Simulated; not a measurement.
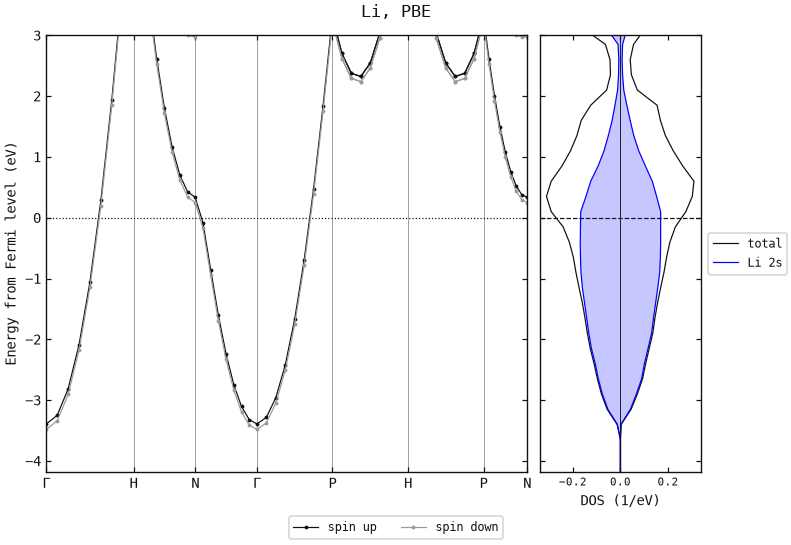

Band structure and density of states. Energies are counted from the Fermi level. The path runs straight from each named point to the next. The partial curves are projected on Löwdin-orthogonalised atomic shells; they sum to less than the total at higher energies, where shells without a projector contribute. Spin-down states are drawn negative.

Q: Which Bravais lattice do the labels of the path belong to?

A: A body-centred cubic lattice: the path Γ–H–N–Γ–P–H–P–N runs through the special points of its Brillouin zone.

The material is Li, space group Im-3m, 1 atom in the cell.

Level of theory: DFT with PBE, PAW plane waves, spin-polarised, 9×9×9 k mesh, 420 eV cutoff, Gaussian smearing of 0.01 eV.

Q: Metal, semiconductor or insulator?

A: A metal: 1 spin-up and 1 spin-down bands cross the Fermi level along this path.

Q: How spin-polarised are the states at the Fermi level?

A: At the Fermi level spin up gives about 0.25 and spin down about 0.27 states per eV, a polarisation (up − down)/(up + down) of about 0.0.

Q: On which lines of the path do bands cross the Fermi level?

A: Bands cross the Fermi level on Γ–H, N–Γ and Γ–P, and not on H–N, P–H, H–P and P–N.

Q: What is the density of states at the Fermi level?

A: The density of states at the Fermi level is about 0.52 per eV and cell (mean within 0.25 eV).

Cost: the run behind this needed 1.8 min of wall time on one thread (processor not recorded). The program was a development build.
